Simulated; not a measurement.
Single-point calculation, with input and output: TiAl

- system: TiAl (P4/mmm, 2 atoms in the cell)
- method: DFT PBEsol, scalar-relativistic, plane waves, PAW, PAW set soft_1, no spin polarisation

The structure derives from an entry of the Crystallography Open Database. Figures and captions count atoms from 1; the log counts them from 0 in places.

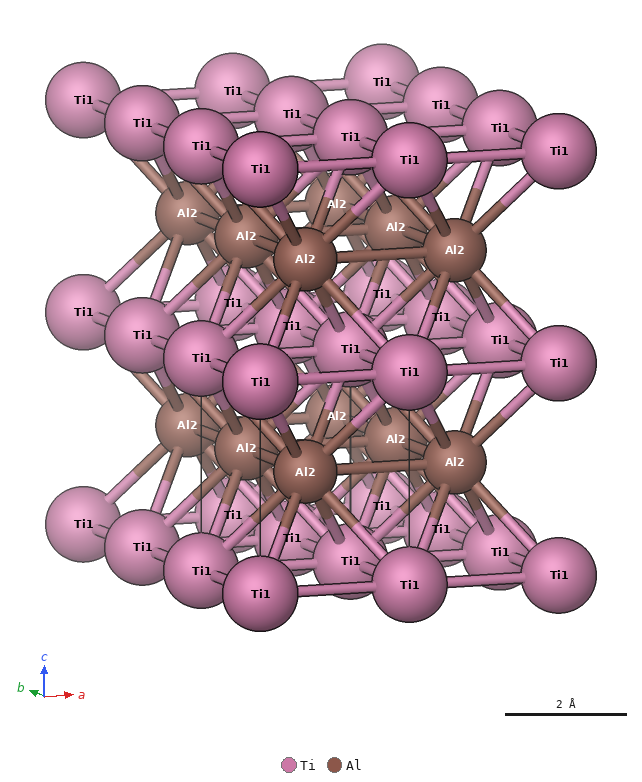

*The structure (ball-and-stick view of the cell of the calculation, repeated 2 × 3 × 2, seen slightly off an axis; atoms are numbered from 1 in the order of the input).*

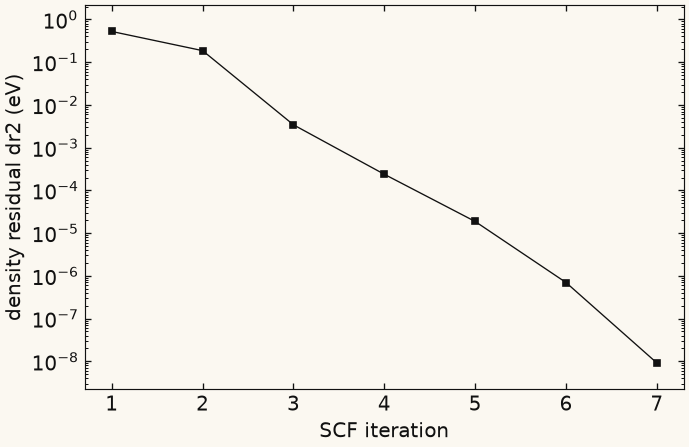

*Convergence of the self-consistent field: density residual dr2 against the SCF iteration.*

The residual falls at every step.

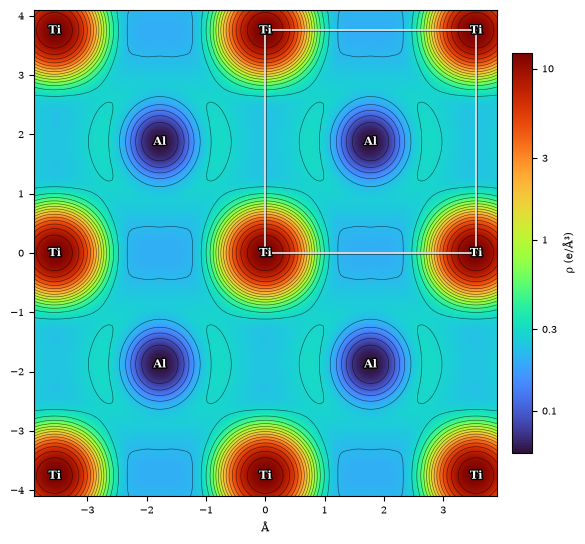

*Valence pseudo-density on the (11̄0) plane of the conventional cell.*

The section cuts through Ti and Al sites. Ti–Al (2.58 Å): ρ is about 0.27 e/Å³ halfway. Away from the nuclei the density in this plane falls to 0.2 e/Å³ at its lowest. Core electrons are frozen (PAW), so the fields are smoothed inside the atomic spheres.

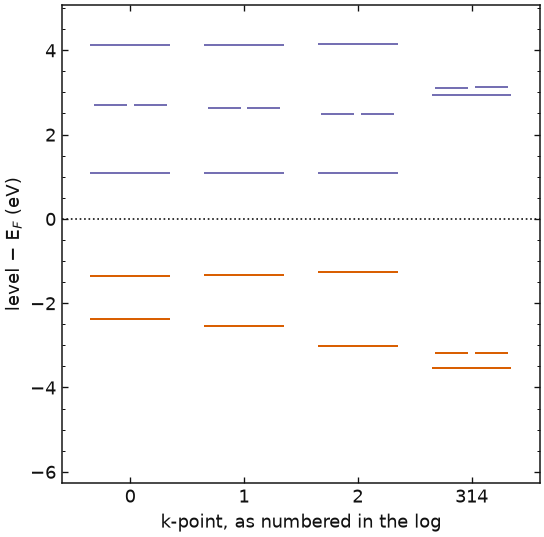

*Kohn–Sham levels near the Fermi level (dotted) at the few k-points that the log prints; levels within 0.02 eV of each other stand side by side.*

The system is metallic on the full mesh.

The input and output of the run follow.

Input:
```yaml
crystal:
  lattice:
    - [2.655, 0.0, 0.0]
    - [0.0, 2.655, 0.0]
    - [0.0, 0.0, 3.5538]
  atoms:
    - { symbol: Ti, position: [0.0, 0.0, 0.0] }
    - { symbol: Al, position: [0.5, 0.5, 0.5] }
basis:
  ecutwfc: 520.0
kpoints:
  mp_grid: { grid: [16, 16, 12] }
hamiltonian:
  xc: pbesol
  pseudopotentials: { kind: paw, paw: { folder: soft_1 } }
scf:
  occupations: { method: gaussian, width: 0.15 }
output:
  forces: true
  stress: true
  eigenvalues: true
  write_density: true
  write_potential: true
  elf: true
  volumetric_format: npy
```

Run as:
```bash
dft run input.yaml --threads 1 --pin off --max-ram 2048MiB --backend cpu --events-out ev --progress --plain --runs-dir out
```

Output:
```
Warning: [file] the record states the generating functional pbe (its physics header spells it `PBE`), which answers neither for hamiltonian.xc's functional nor for the pbesol family's — results may be inconsistent (PPs are generated against a specific XC)
Warning: [file] the record states the generating functional pbe (its physics header spells it `PBE`), which answers neither for hamiltonian.xc's functional nor for the pbesol family's — results may be inconsistent (PPs are generated against a specific XC)
Engine: dft, aarch64-unknown-linux-gnu
Pseudopotentials: kind: paw
Pseudopotential: Ti, paw, valence charge 12, recommended cutoff 420 eV (normal), [file]
Pseudopotential: Al, paw, valence charge 3, recommended cutoff 420 eV (normal), [file]
Functional definition: PBEsol
  exchange = pbesol_x
  correlation = pbesol_c
Crystal: 2 atoms, lattice volume = 25.051 Å³
Basis set: ecut = 520 eV, 657 PW (Γ), exchange–correlation on 40×40×54 points (8 copies of the dense FFT grid, shifted against one another)
Bands: 12, of which v1, the nominal top of the filled ones, is band 8 counted from 1 (7 counted from 0)
Symmetry: 16 space group operations
Space group: P4/mmm (ITA 123), of the structure as read, at distance tolerance 2.9e-5 Å
k-points: 315 of 3072
Non-local potential: Ti, projectors of the file, l = 0: 3, l = 1: 2, l = 2: 3, l = 3: 1
Non-local potential: Al, projectors of the file, l = 0: 2, l = 1: 2, l = 2: 1
PAW form: soft (Blöchl's): semilocal exchange-correlation on the pseudo side does not see the compensation charge
PAW frozen core: Ti, regenerated for the run's functional, and the local potential with it (the file was generated under x = pbe(κ = 0.804, μ = 0.2195149727645171), c = pbe(β = 0.06672455060314922))
PAW frozen core: Al, regenerated for the run's functional, and the local potential with it (the file was generated under x = pbe(κ = 0.804, μ = 0.2195149727645171), c = pbe(β = 0.06672455060314922))
PAW one-centre angular grid: Ti, 590 points (default); XC on 64 Gauss nodes
PAW one-centre angular grid: Al, 110 points (default); XC on 64 Gauss nodes
Initial density: superposition of atomic densities (chi_scale 0.1, normalization cell, long waves kept (reshape's long-wave potential 0.00 eV rms))
Initial wavefunctions: pseudopotential atomic-orbital guess
Functional: x = pbesol(κ = 0.804, μ = 0.12345679012345678), c = pbesol(β = 0.046)
SCF iter   1: F=—  HF=-2998.826743 eV  |F-HF|=—  |Δ(HF+E_count)|=         —  Δρ=4.82e-2  dr2=5.23e-1  ethr=3.10e-3  ⟨swp⟩=5.0  Hψ=18901  notcnv=0
preconditioner: auto → none  [metal: Δε(μ)=0.003 eV  Ē_g=6.728 eV  σ=0.150 eV  W_gap=0.01  n_scr=6 (ndim 8)  ℏωp=19.6 eV  f_vac=0.000  D(μ)=1.28/eV (n_scr^D=14)  sad-step TF]
SCF iter   2: F=—  HF=-2998.642685 eV  |F-HF|=—  |Δ(HF+E_count)|=   1.84e-1  Δρ=2.68e-2  dr2=1.86e-1  ethr=3.10e-3  ⟨swp⟩=2.0  Hψ=7574  notcnv=0  defer=53
SCF iter   3: F=—  HF=-2998.543909 eV  |F-HF|=—  |Δ(HF+E_count)|=   9.88e-2  Δρ=3.42e-3  dr2=3.42e-3  ethr=1.24e-3  ⟨swp⟩=2.1  Hψ=6240  notcnv=0  defer=56
SCF iter   4: F=—  HF=-2998.542919 eV  |F-HF|=—  |Δ(HF+E_count)|=   9.90e-4  Δρ=8.70e-4  dr2=2.38e-4  ethr=2.28e-5  ⟨swp⟩=2.1  Hψ=6755  notcnv=0  defer=57
SCF iter   5: F=—  HF=-2998.542847 eV  |F-HF|=—  |Δ(HF+E_count)|=   7.19e-5  Δρ=2.42e-4  dr2=1.87e-5  ethr=1.59e-6  ⟨swp⟩=2.0  Hψ=4720  notcnv=0  defer=57
SCF iter   6: F=—  HF=-2998.542816 eV  |F-HF|=—  |Δ(HF+E_count)|=   3.09e-5  Δρ=5.18e-5  dr2=6.97e-7  ethr=1.24e-7  ⟨swp⟩=2.5  Hψ=4925  notcnv=0  defer=57
SCF iter   7: F=-2998.542816 eV  HF=-2998.542816 eV  |F-HF|=4.97e-9  |Δ(HF+E_count)|=   2.10e-7  Δρ=6.02e-6  dr2=9.14e-9  ethr=6.67e-10  ⟨swp⟩=8.6  Hψ=23020  notcnv=0
SCF 1 converged in 7 iterations: F = -2998.542816 eV  dr2 = 9.14e-9
  greatest PAW one-centre occupation: 0.998 electrons in one spin orbital (limit 2), on the Ti atom at site 0 (counted from 0), in its partial waves of l = 0
SCF converged after 7 iterations
Free energy (F): -2998.542816 eV
Harris-Foulkes:  -2998.542816 eV  (|F-HF|=4.97e-9)
Internal energy: -2998.526011 eV  (E = F + TS)
E sigma→0 (E₀):  -2998.534414 eV
Entropy (-TS):   -0.016805 eV (-8.402 meV/atom)
Fermi energy:    14.592542 eV
--- Per-component energies (eV) ---
  E_band       = -107.788082
  E_kinetic    = 316.457920
  E_local      = -988.756122  (includes V_loc(G=0)·N_el)
  E_nonlocal   = 76.035163
  E_hartree    = 424.883557
  E_xc         = -157.480315
  E_vxc        = -180.591348  (∫ρ·V_xc dr)
  E_paw        = -1476.714581  (= ΣΔE_a)
  E_vpaw       = -180.700806  (= ΣTr[D̂ρ^β])
  E_aug_tail   = -0.000026  (compensation charges beyond the density's cutoff)
  E_ewald      = -1193.110131
  E_core_change = 0.158524  (= ΣΔE_core)
  E_smearing   = -0.016805  (= −TS)
  E_closure    = 0.000000  (closes the sum)
  Σ components = -2998.542816   (vs F -2998.542816, Δ=0.00e0)
--- Forces (eV/Å), atoms counted from 1 ---
  atom   1  Ti    -0.00000000    -0.00000000     0.00000000
  atom   2  Al     0.00000000    -0.00000000     0.00000000
  max |Σ_I F_I| component: 5.42e-31 eV/Å
--- Stress (GPa, compression-positive) ---
       40.828786       0.000000       0.000000
        0.000000      40.828786       0.000000
        0.000000       0.000000      45.849104
  P = ⅓ Tr σ = 42.5022 GPa (425.022 kbar)
--- Band table (eV; the first three rows and the last of 315) ---
  k-point 0: bands = ["-41.2055", "-17.7647", "-17.1496", "-17.1496", "4.4653", "12.2201", "13.2414", "15.6869", "17.2869", "17.2869", "18.7238", "23.8086"]
  k-point 1: bands = ["-41.2051", "-17.7710", "-17.1493", "-17.1493", "4.5596", "12.0554", "13.2651", "15.6760", "17.2315", "17.2315", "18.7267", "24.0108"]
  k-point 2: bands = ["-41.2042", "-17.7882", "-17.1487", "-17.1487", "4.8361", "11.5792", "13.3315", "15.6847", "17.0878", "17.0878", "18.7346", "24.0716"]
  k-point 314: bands = ["-40.9569", "-17.8877", "-17.8877", "-17.6010", "11.0557", "11.4057", "11.4057", "17.5301", "17.7074", "17.7116", "19.7251", "19.7251"]
```

Key numbers:

```csv
quantity,value
outcome,converged
space group (tolerance 0.01 Å),P4/mmm (123)
electrons treated,15
free energy,−2998.5428 eV
Fermi energy,14.593 eV
gap on the k-point mesh,none (metallic)
pressure,42.50 GPa
largest force (length of the vector),under 0.001 eV/Å
hardware,"1 thread of Arm Neoverse N1, 98 GiB of memory available, shared host"
wall time,17 s
peak memory,0.38 GiB
```

The program warns: the PAW datasets were made with another functional. The cell is under a pressure of 43 GPa at this level, so it is not at its equilibrium volume.
